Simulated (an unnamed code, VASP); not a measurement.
# Cross-check of SrO between VASP and the unnamed code

One calculation is typed for both programs; each brings its own data sets and cutoff. How far apart do they land? The cell is a member of a volume series, scaled by 0.985 from a relaxed one, so a pressure remains.

Method: plane waves, with VASP 6.6.1 beside it; single point at LDA and single point at r2SCAN, in the unnamed code.

**1. Starting point**

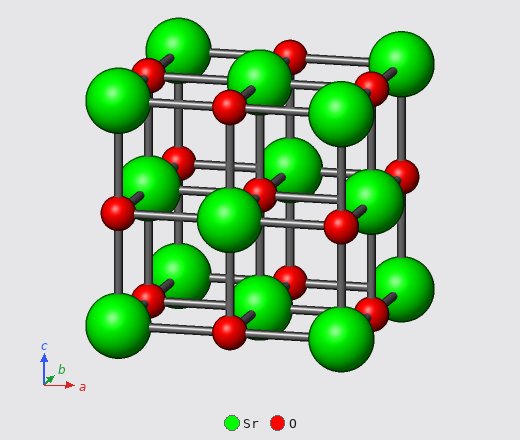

The starting structure, seen slightly off an axis (strontium green, oxygen red). This picture shows the conventional cell, with its axes. Some periodic images of atoms are drawn too.

As a file:

```xyz
2
Lattice="0.0000 2.5259 2.5259 2.5259 0.0000 2.5259 2.5259 2.5259 0.0000" Properties=species:S:1:pos:R:3 pbc="T T T"
Sr    0.0000    0.0000    0.0000
O     2.5259    2.5259    2.5259
```

**2. VASP: single point, LDA**

A single point gives forces, pressure and levels at one fixed geometry, so differences don't come from the geometry; what else differs is listed under the comparison.

Lines of VASP's logs that name or quote its potential files are left out.

The input asks for a relaxation, which ended at its first step since no free force or stress exceeded the threshold; so it serves as a single point.

INCAR reads:

```
SYSTEM = SrO
PREC = Accurate
ENCUT = 560
EDIFF = 1E-06
NELM = 100
ISMEAR = 0
SIGMA = 0.03
LREAL = .FALSE.
ALGO = Normal
GGA = CA
NBANDS = 14
LORBIT = 11
LWAVE = .FALSE.
LCHARG = .FALSE.
KPAR = 4
IBRION = 2
NSW = 30
ISIF = 4
EDIFFG = -0.01
```

POSCAR reads:

```
SrO
1.0
    0.0000000000      2.5258553455      2.5258553455
    2.5258553455      0.0000000000      2.5258553455
    2.5258553455      2.5258553455      0.0000000000
Sr O
1 1
Direct
    0.0000000000      0.0000000000      0.0000000000
    0.5000000000      0.5000000000      0.5000000000
```

KPOINTS reads:

```
Automatic mesh
0
Gamma
8 8 8
0 0 0
```

PAW data sets: Sr_sv and O (LDA family, release 64).

Command:

```console
$ mpirun -np 4 vasp_std
```

Numbers of over 12 decimals in the logs are rounded to 6 here.

The program printed:

```text
[banner, memory and clock lines left out]
running    4 mpi-ranks, on    1 nodes
 distrk:  each k-point on    1 cores,    4 groups
 distr:  one band on    1 cores,    1 groups

 POSCAR found type information on POSCAR SrO
 POSCAR found :  2 types and       2 ions
 LDA part: xc-table for (Slater(with rela. corr.)+CA(PZ))
 , standard interpolation
 POSCAR, INCAR and KPOINTS ok, starting setup
 FFT: planning ... GRIDC
 FFT: planning ... GRID_SOFT
 FFT: planning ... GRID
 WAVECAR not read
 entering main loop
       N       E                     dE             d eps       ncg     rms          rms(c)
DAV:   1     0.733547540426E+02    0.73355E+02   -0.89183E+03   812   0.119E+03
DAV:   2    -0.119842443257E+02   -0.85339E+02   -0.77342E+02  1100   0.247E+02
DAV:   3    -0.155119658057E+02   -0.35277E+01   -0.35031E+01  1056   0.449E+01
DAV:   4    -0.155857292927E+02   -0.73763E-01   -0.73750E-01  1030   0.564E+00
DAV:   5    -0.155863974249E+02   -0.66813E-03   -0.66812E-03  1052   0.436E-01    0.191E+01
DAV:   6    -0.135941282162E+02    0.19923E+01   -0.68089E+00   830   0.212E+01    0.229E+01
DAV:   7    -0.134334808370E+02    0.16065E+00   -0.37317E-01   962   0.547E+00    0.129E+01
DAV:   8    -0.133846005438E+02    0.48880E-01   -0.13510E-01  1022   0.350E+00    0.142E+00
DAV:   9    -0.133854520370E+02   -0.85149E-03   -0.56664E-03  1192   0.472E-01    0.291E-01
DAV:  10    -0.133853710803E+02    0.80957E-04   -0.29657E-04   902   0.190E-01    0.145E-01
DAV:  11    -0.133853900407E+02   -0.18960E-04   -0.49648E-05   914   0.644E-02    0.195E-02
DAV:  12    -0.133853914545E+02   -0.14138E-05   -0.37758E-06   916   0.157E-02    0.125E-02
DAV:  13    -0.133853911245E+02    0.32998E-06   -0.13891E-06   678   0.894E-03
   1 F= -.13385391E+02 E0= -.13385391E+02  d E =-.133854E+02
 curvature:   0.00 expect dE= 0.000E+00 dE for cont linesearch  0.000E+00
 trial: gam= 0.00000 g(F)=  0.148E-61 g(S)=  0.435E-33 ort = 0.000E+00 (trialstep = 0.100E+01)
 search vector abs. value=  0.100E-09
 reached required accuracy - stopping structural energy minimisation
```

OUTCAR, selected parts (step 2):

```text
ion  position               nearest neighbor table
   1  0.000  0.000  0.000-   2 2.53   2 2.53   2 2.53   2 2.53   2 2.53   2 2.53
   2  0.500  0.500  0.500-   1 2.53   1 2.53   1 2.53   1 2.53   1 2.53   1 2.53

  LATTYP: Found a face centered cubic cell.
 ALAT       =     5.0517106910

 Subroutine GETGRP returns: Found 48 space group operations
 (whereof 48 operations were pure point group operations)

The static configuration has the point symmetry O_h .

 Found     29 irreducible k-points:

   k-points           NKPTS =     29   k-points in BZ     NKDIM =     29   number of bands    NBANDS=     14

   dimension x,y,z NGX =    28 NGY =   28 NGZ =   28
   dimension x,y,z NGXF=    56 NGYF=   56 NGZF=   56

   ENCUT  =  560.0 eV  41.16 Ry    6.42 a.u.   6.89  6.89  6.89*2*pi/ulx,y,z

   NELECT =      16.0000    total number of electrons

 k-points in reciprocal lattice and weights: Automatic mesh
   0.00000000  0.00000000  0.00000000       0.002
   0.12500000  0.00000000  0.00000000       0.016
   0.25000000  0.00000000  0.00000000       0.016
   0.37500000  0.00000000  0.00000000       0.016
   0.50000000  0.00000000  0.00000000       0.008
   0.12500000  0.12500000  0.00000000       0.012
   0.25000000  0.12500000  0.00000000       0.047
   0.37500000  0.12500000  0.00000000       0.047
   0.50000000  0.12500000  0.00000000       0.047
[...]
-0.37500000  0.50000000  0.12500000       0.023
  -0.25000000  0.50000000  0.25000000       0.012

 average (electrostatic) potential at core
       1 -35.8194       2 -71.6460

 E-fermi :   1.8578

 k-point     1 :       0.0000    0.0000    0.0000
  band No.  band energies     occupation
    ...
      4     -11.9658      2.00000
      5     -11.9658      2.00000
      6       1.6101      2.00000
      7       1.6101      2.00000
      8       1.6101      2.00000
      9       5.7983      0.00000
     10       7.8227      0.00000
     11       7.8227      0.00000
     12       7.8227      0.00000
     13      10.1722      0.00000
    ...

 k-point     2 :       0.1250    0.0000    0.0000
  band No.  band energies     occupation
    ...
      4     -11.9802      2.00000
      5     -11.6135      2.00000
      6       1.1231      2.00000
      7       1.3871      2.00000
      8       1.3871      2.00000
      9       6.5262      0.00000
     10       7.6602      0.00000
     11       8.1528      0.00000
     12       8.1528      0.00000
     13      10.6239      0.00000
    ...

 k-point     3 :       0.2500    0.0000    0.0000
  band No.  band energies     occupation
    ...
      4     -12.0144      2.00000
      5     -11.1072      2.00000
      6       0.2311      2.00000
      7       0.9103      2.00000
      8       0.9103      2.00000
      9       7.6280      0.00000
     10       8.0972      0.00000
     11       9.0530      0.00000
     12       9.0530      0.00000
     13      11.7444      0.00000
    ...

  Total        0.3276634      0.3276634      0.3276634      0.0000000     -0.0000000      0.0000000
  in kB       16.2885765     16.2885765     16.2885765      0.0000000     -0.0000000      0.0000000
  external PRESSURE =      16.2885765 kB  Pullay stress =       0.0000000 kB

  energy-cutoff  :      560.00
  volume of cell :       32.23
      direct lattice vectors                 reciprocal lattice vectors
     0.000000000  2.525855346  2.525855346    -0.197952745  0.197952745  0.197952745
     2.525855346  0.000000000  2.525855346     0.197952745 -0.197952745  0.197952745
     2.525855346  2.525855346  0.000000000     0.197952745  0.197952745 -0.197952745

 POSITION                                       TOTAL-FORCE (eV/Angst)
 -----------------------------------------------------------------------------------
      0.00000      0.00000      0.00000         0.000000     -0.000000      0.000000
      2.52586      2.52586      2.52586        -0.000000      0.000000     -0.000000
 -----------------------------------------------------------------------------------
    total drift:                                0.000000      0.000000      0.000000

  FREE ENERGIE OF THE ION-ELECTRON SYSTEM (eV)
  ---------------------------------------------------
  free  energy   TOTEN  =       -13.3853911245 eV

  energy  without entropy=      -13.3853911245  energy(sigma->0) =      -13.38539112

 reached required accuracy - stopping structural energy minimisation

 total charge
# of ion       s       p       d       tot
------------------------------------------
    1        2.021   5.820   0.289   8.130
    2        1.541   3.421   0.000   4.961
--------------------------------------------------
tot          3.561   9.241   0.289  13.091

[... 3 further parts left out ...]
```

CONTCAR:

```
SrO
   1.00000000000000
     0.0000000000000000    2.5258553455000001    2.5258553455000001
     2.5258553455000001    0.0000000000000000    2.5258553455000001
     2.5258553455000001    2.5258553455000001    0.0000000000000000
  Sr              O
     1     1
Direct
     0.0000000000000000    0.0000000000000000    0.0000000000000000
     0.5000000000000000    0.5000000000000000    0.5000000000000000
```

**3. The unnamed code: single point, LDA**

The unnamed code runs on its default PAW (the set named soft_2) files.

The same cell, functional (in two slightly different forms), mesh and smearing now go to the unnamed code, which takes its cutoff from its data sets.

input.yaml reads:

```yaml
crystal:
  lattice:
    - [0.0, 2.52585535, 2.52585535]
    - [2.52585535, 0.0, 2.52585535]
    - [2.52585535, 2.52585535, 0.0]
  atoms:
    - { symbol: Sr, position: [0.0, 0.0, 0.0] }
    - { symbol: O, position: [0.5, 0.5, 0.5] }
hamiltonian:
  xc: lda
  pseudopotentials: { kind: paw }
kpoints:
  mp_grid: { grid: [8, 8, 8] }
scf:
  occupations: { method: gaussian, width: 0.03 }
  n_extra_bands: 4
output:
  forces: true
  stress: true
  eigenvalues: true
  write_density: true
  write_potential: true
  elf: true
  volumetric_format: npy
```

Command:

```console
$ dft run input.yaml --threads 2 --pin off --max-ram 4608MiB --backend cpu --events-out ev --progress --plain --runs-dir out
```

The program printed:

```text
scf.n_extra_bands = 4 over 8 filled bands (N_el = 16.0): the run solves 12 bands
Engine: dft, aarch64-unknown-linux-gnu
Pseudopotentials: kind: paw
Pseudopotential: Sr, paw, valence charge 10, recommended cutoff 420 eV (normal), Sr.paw
Pseudopotential: O, paw, valence charge 6, recommended cutoff 420 eV (normal), O.paw
Functional definition: SPW92
  exchange = slater_x
  correlation = pw_c
Crystal: 2 atoms, lattice volume = 32.230 Å³
Basis set: ecut = 420 eV, 609 PW (Γ)
Bands: 12, of which v1, the nominal top of the filled ones, is band 8 counted from 1 (7 counted from 0)
Symmetry: 48 space group operations
Space group: Fm-3m (ITA 225), of the structure as read, at distance tolerance 3.2e-5 Å
k-points: 29 of 512
Non-local potential: Sr, projectors of the file, l = 0: 3, l = 1: 2, l = 2: 2
Non-local potential: O, projectors of the file, l = 0: 2, l = 1: 2, l = 2: 1
PAW form: soft (Blöchl's): semilocal exchange-correlation on the pseudo side does not see the compensation charge
PAW frozen core: Sr, regenerated for the run's functional, and the local potential with it (the file was generated under x = pbe(κ = 0.804, μ = 0.219515), c = pbe(β = 0.066725))
PAW frozen core: O, regenerated for the run's functional, and the local potential with it (the file was generated under x = pbe(κ = 0.804, μ = 0.219515), c = pbe(β = 0.066725))
PAW one-centre angular grid: Sr, 110 points (default); XC on 64 Gauss nodes
PAW one-centre angular grid: O, 110 points (default); XC on 64 Gauss nodes
Initial density: superposition of atomic densities (neutral atoms: chi_scale 0, normalization atom), corrected by the library's trained network
Initial wavefunctions: pseudopotential atomic-orbital guess
Functional: x = slater, c = lda
SCF iter   1: F=—  HF=-4002.847886 eV  |F-HF|=—  |Δ(HF+E_count)|=         —  Δρ=1.65e-2  dr2=8.84e-2  ethr=1.77e-3  ⟨swp⟩=8.8  Hψ=2766  notcnv=0
preconditioner: auto → none  [insulator: Δε(μ)=2.836 eV  Ē_g=16.122 eV  σ=0.030 eV  W_gap=1.00  n_scr=8 (ndim 8)  ℏωp=24.5 eV  f_vac=0.000  D(μ)=0.00/eV (n_scr^D=0)  ε∞_Penn≈3.3]
SCF iter   2: F=—  HF=-4002.829154 eV  |F-HF|=—  |Δ(HF+E_count)|=   1.87e-2  Δρ=3.35e-3  dr2=3.27e-3  ethr=5.52e-4  ⟨swp⟩=2.0  Hψ=680  notcnv=0
SCF iter   3: F=—  HF=-4002.828441 eV  |F-HF|=—  |Δ(HF+E_count)|=   7.13e-4  Δρ=9.76e-4  dr2=1.73e-4  ethr=2.04e-5  ⟨swp⟩=2.0  Hψ=410  notcnv=0
SCF iter   4: F=—  HF=-4002.828393 eV  |F-HF|=—  |Δ(HF+E_count)|=   4.85e-5  Δρ=4.69e-5  dr2=3.72e-7  ethr=1.08e-6  ⟨swp⟩=2.2  Hψ=464  notcnv=0
SCF iter   5: F=—  HF=-4002.828395 eV  |F-HF|=—  |Δ(HF+E_count)|=   2.14e-6  Δρ=1.10e-5  dr2=9.74e-9  ethr=2.33e-9  ⟨swp⟩=2.4  Hψ=622  notcnv=0
SCF iter   6: F=-4002.828395 eV  HF=-4002.828395 eV  |F-HF|=7.61e-10  |Δ(HF+E_count)|=   3.39e-9  Δρ=2.17e-6  dr2=9.43e-10  ethr=6.09e-11  ⟨swp⟩=6.6  Hψ=2154  notcnv=0
SCF 1 converged in 6 iterations: F = -4002.828395 eV  dr2 = 9.43e-10
  greatest PAW one-centre occupation: 0.987 electrons in one spin orbital (limit 2), on the Sr atom at site 0 (counted from 0), in its partial waves of l = 0
SCF converged after 6 iterations
Free energy (F): -4002.828395 eV
Harris-Foulkes:  -4002.828395 eV  (|F-HF|=7.61e-10)
Internal energy: -4002.828395 eV  (E = F + TS)
E sigma→0 (E₀):  -4002.828395 eV
Fermi energy:    9.678389 eV
--- Per-component energies (eV) ---
  E_band       = -51.705241
  E_kinetic    = 423.451923
  E_local      = -841.548909  (includes V_loc(G=0)·N_el)
  E_nonlocal   = 256.388980
  E_hartree    = 224.058886
  E_xc         = -246.541867
  E_vxc        = -258.241430  (∫ρ·V_xc dr)
  E_paw        = -2743.970884  (= ΣΔE_a)
  E_vpaw       = -79.875961  (= ΣTr[D̂ρ^β])
  E_aug_tail   = 0.002487  (compensation charges beyond the density's cutoff)
  E_ewald      = -1075.060067
  E_core_change = 0.391057  (= ΣΔE_core)
  E_smearing   = -0.000000  (= −TS)
  E_closure    = 0.000000  (closes the sum)
  Σ components = -4002.828395   (vs F -4002.828395, Δ=0.00e0)
--- Forces (eV/Å), atoms counted from 1 ---
  atom   1  Sr    -0.00000000     0.00000000     0.00000000
  atom   2  O      0.00000000    -0.00000000    -0.00000000
  max |Σ_I F_I| component: 2.81e-29 eV/Å
--- Stress (GPa, compression-positive) ---
        0.788010      -0.000000       0.000000
       -0.000000       0.788010      -0.000000
        0.000000      -0.000000       0.788010
  P = ⅓ Tr σ = 0.7880 GPa (7.880 kbar)
--- Band table (eV; the first three rows and the last of 29) ---
  k-point 0: bands = [... 4 lower, -5.3916, 8.1201, 8.1201, 8.1201, 12.3198, 14.4006, 14.4006, 14.4006]
  k-point 1: bands = [... 4 lower, -5.0512, 7.6385, 7.9037, 7.9037, 13.0475, 14.2221, 14.7265, 14.7265]
  k-point 2: bands = [... 4 lower, -4.5546, 6.7573, 7.4404, 7.4404, 14.1728, 14.6145, 15.6184, 15.6184]
  k-point 28: bands = [... 4 lower, -4.7663, 6.9078, 7.7637, 7.7637, 14.1860, 14.1860, 17.1975, 19.8017]
```

It took 0.67 s on 2 threads of Arm Neoverse V1, shared host; peak memory 0.26 GiB; 1.2 s of CPU time.

Reading the cycles: dr2 is the Hartree energy of the density residual (eV), the measure of convergence; HF is the Harris–Foulkes estimate of the energy, which meets the free energy F at convergence.

The run ends at a pressure of 0.79 GPa.

**4. Differences**

Known differences besides the PAW data sets themselves: the two LDA forms differ slightly; the cutoff is 420 eV in the unnamed code and 560 eV in VASP; the unnamed code makes its cores anew for this functional, VASP keeps those of its LDA data sets. Total energies have different zeros and are not compared.

Both answers:

```
              quantity  unnamed  VASP  difference
        pressure (GPa)    0.79   1.63       -0.84
gap on the k mesh (eV)   3.116  3.053      +0.064
```

The unnamed code's pressure holds a Pulay correction of 0.53 GPa; VASP's holds none.

**5. The unnamed code: single point, LDA**

A single point gives forces, pressure and levels at one fixed geometry, so differences don't come from the geometry; what else differs is listed under the comparison. The cell compared in this pair holds 33.70 Å³, against 32.23 Å³ for the pair before.

The cell is a member of a volume series, scaled by 1.03 from a relaxed one, so a pressure remains.

Edit input.yaml of step 3 so:

```diff
@@ -2,5 +2,5 @@
   lattice:
-    - [0.0, 2.52585535, 2.52585535]
-    - [2.52585535, 0.0, 2.52585535]
-    - [2.52585535, 2.52585535, 0.0]
+    - [0.0, 2.56374882, 2.56374882]
+    - [2.56374882, 0.0, 2.56374882]
+    - [2.56374882, 2.56374882, 0.0]
   atoms:
```

The program printed:

```text
[...]
Crystal: 2 atoms, lattice volume = 33.702 Å³
Basis set: ecut = 420 eV, 645 PW (Γ)
Bands: 12, of which v1, the nominal top of the filled ones, is band 8 counted from 1 (7 counted from 0)
Symmetry: 48 space group operations
[...]
k-points: 29 of 512
[...]
--- Band table (eV; the first three rows and the last of 29) ---
  k-point 0: bands = [... 4 lower, -6.1011, 7.6116, 7.6116, 7.6116, 11.4817, 13.7972, 13.7972, 13.7972]
  k-point 1: bands = [... 4 lower, -5.7530, 7.1405, 7.4129, 7.4129, 12.1950, 13.6226, 14.1073, 14.1073]
  k-point 2: bands = [... 4 lower, -5.2700, 6.2922, 6.9839, 6.9839, 13.5358, 13.7463, 14.9541, 14.9541]
  k-point 28: bands = [... 4 lower, -5.4716, 6.4655, 7.2003, 7.2003, 13.5600, 13.5600, 16.3399, 18.9183]
[key lines of the parts left out:]
SCF converged after 6 iterations
Free energy (F): -4002.814831 eV
Fermi energy:    9.187708 eV
P = ⅓ Tr σ = -3.5704 GPa (-35.704 kbar)
```

The job ended after 0.69 s (2 threads; peak memory 0.27 GiB; 1.2 s of CPU time).

The run ends at a pressure of -3.57 GPa.

**6. VASP: single point, LDA**

The same cell, functional (in two slightly different forms), mesh and smearing now go to VASP, with its own data sets and cutoff.

The input asks for a relaxation, which ended at its first step since no free force or stress exceeded the threshold; so it serves as a single point.

Edit INCAR of step 2 so:

```diff
@@ -3,3 +3,3 @@
 ENCUT = 560
-EDIFF = 1E-06
+EDIFF = 1E-07
 NELM = 100
@@ -16,4 +16,4 @@
 IBRION = 2
-NSW = 30
+NSW = 50
 ISIF = 4
-EDIFFG = -0.01
+EDIFFG = -0.002
```

POSCAR reads:

```
SrO
1.0
    0.0000000000      2.5637488181      2.5637488181
    2.5637488181      0.0000000000      2.5637488181
    2.5637488181      2.5637488181      0.0000000000
Sr O
1 1
Direct
    0.0000000000      0.0000000000      0.0000000000
    0.5000000000      0.5000000000      0.5000000000
```

KPOINTS is that of step 2.

Command:

```console
$ mpirun -np 4 vasp_std
```

The program printed:

```text
[... set-up lines as in an earlier step ...]
 entering main loop
       N       E                     dE             d eps       ncg     rms          rms(c)
DAV:   1     0.753548664676E+02    0.75355E+02   -0.91312E+03   812   0.120E+03
DAV:   2    -0.121016451264E+02   -0.87457E+02   -0.79395E+02  1102   0.240E+02
DAV:   3    -0.154740103934E+02   -0.33724E+01   -0.33509E+01  1044   0.452E+01
DAV:   4    -0.155622581430E+02   -0.88248E-01   -0.88231E-01  1020   0.626E+00
[...]
DAV:  12    -0.133800217652E+02   -0.16066E-05   -0.30170E-06   950   0.137E-02    0.945E-03
DAV:  13    -0.133800215346E+02    0.23064E-06   -0.12455E-06   956   0.836E-03    0.219E-03
DAV:  14    -0.133800215462E+02   -0.11639E-07   -0.77002E-08   540   0.257E-03
   1 F= -.13380022E+02 E0= -.13380022E+02  d E =-.133800E+02
[...]
reached required accuracy - stopping structural energy minimisation
```

OUTCAR, selected parts (step 6):

```text
  Total       -0.6064908     -0.6064908     -0.6064908     -0.0000000     -0.0000000      0.0000000
  in kB      -28.8322390    -28.8322390    -28.8322390     -0.0000000     -0.0000000      0.0000000
  external PRESSURE =     -28.8322390 kB  Pullay stress =       0.0000000 kB

 POSITION                                       TOTAL-FORCE (eV/Angst)
 -----------------------------------------------------------------------------------
      0.00000      0.00000      0.00000         0.000000      0.000000      0.000000
      2.56375      2.56375      2.56375         0.000000      0.000000     -0.000000
 -----------------------------------------------------------------------------------
    total drift:                                0.000000      0.000000      0.000000

  FREE ENERGIE OF THE ION-ELECTRON SYSTEM (eV)
  ---------------------------------------------------
  free  energy   TOTEN  =       -13.3800215462 eV

  energy  without entropy=      -13.3800215462  energy(sigma->0) =      -13.38002155

[... 2 parts as in an earlier step ...]

[... 2 further parts left out ...]
[key lines of the parts left out:]
E-fermi :   1.5901
```

**7. Side by side**

Both answers:

```
              quantity  unnamed  VASP  difference
        pressure (GPa)   -3.57  -2.88       -0.69
gap on the k mesh (eV)   3.152  3.094      +0.059
```

The unnamed code's pressure holds a Pulay correction of 0.51 GPa; VASP's holds none.

**8. Further runs**

An all-electron run, which needs no data sets, serves as referee.

```
                              run  difference in gap on the k mesh (eV)
                         as above                                 0.059
The unnamed code's all-electron LAPW method                                 0.057
```

The further unnamed-code run took 3.4 s on 2 threads of Arm Neoverse V1, shared host.

[end of part 1 of 2]

[Lines on the potential files, build, host, timing and source positions are cut from VASP's logs without a mark.]

[Logs are printed without paths, hosts, clocks, repeated set-up lines and the standing remarks that a program may print on its own settings, such as how far it seeks lower states.]

[Hosts, paths, dates, database ids (printed as entryN), source tags and the programs' standing remarks are cut or masked in the printed files.]
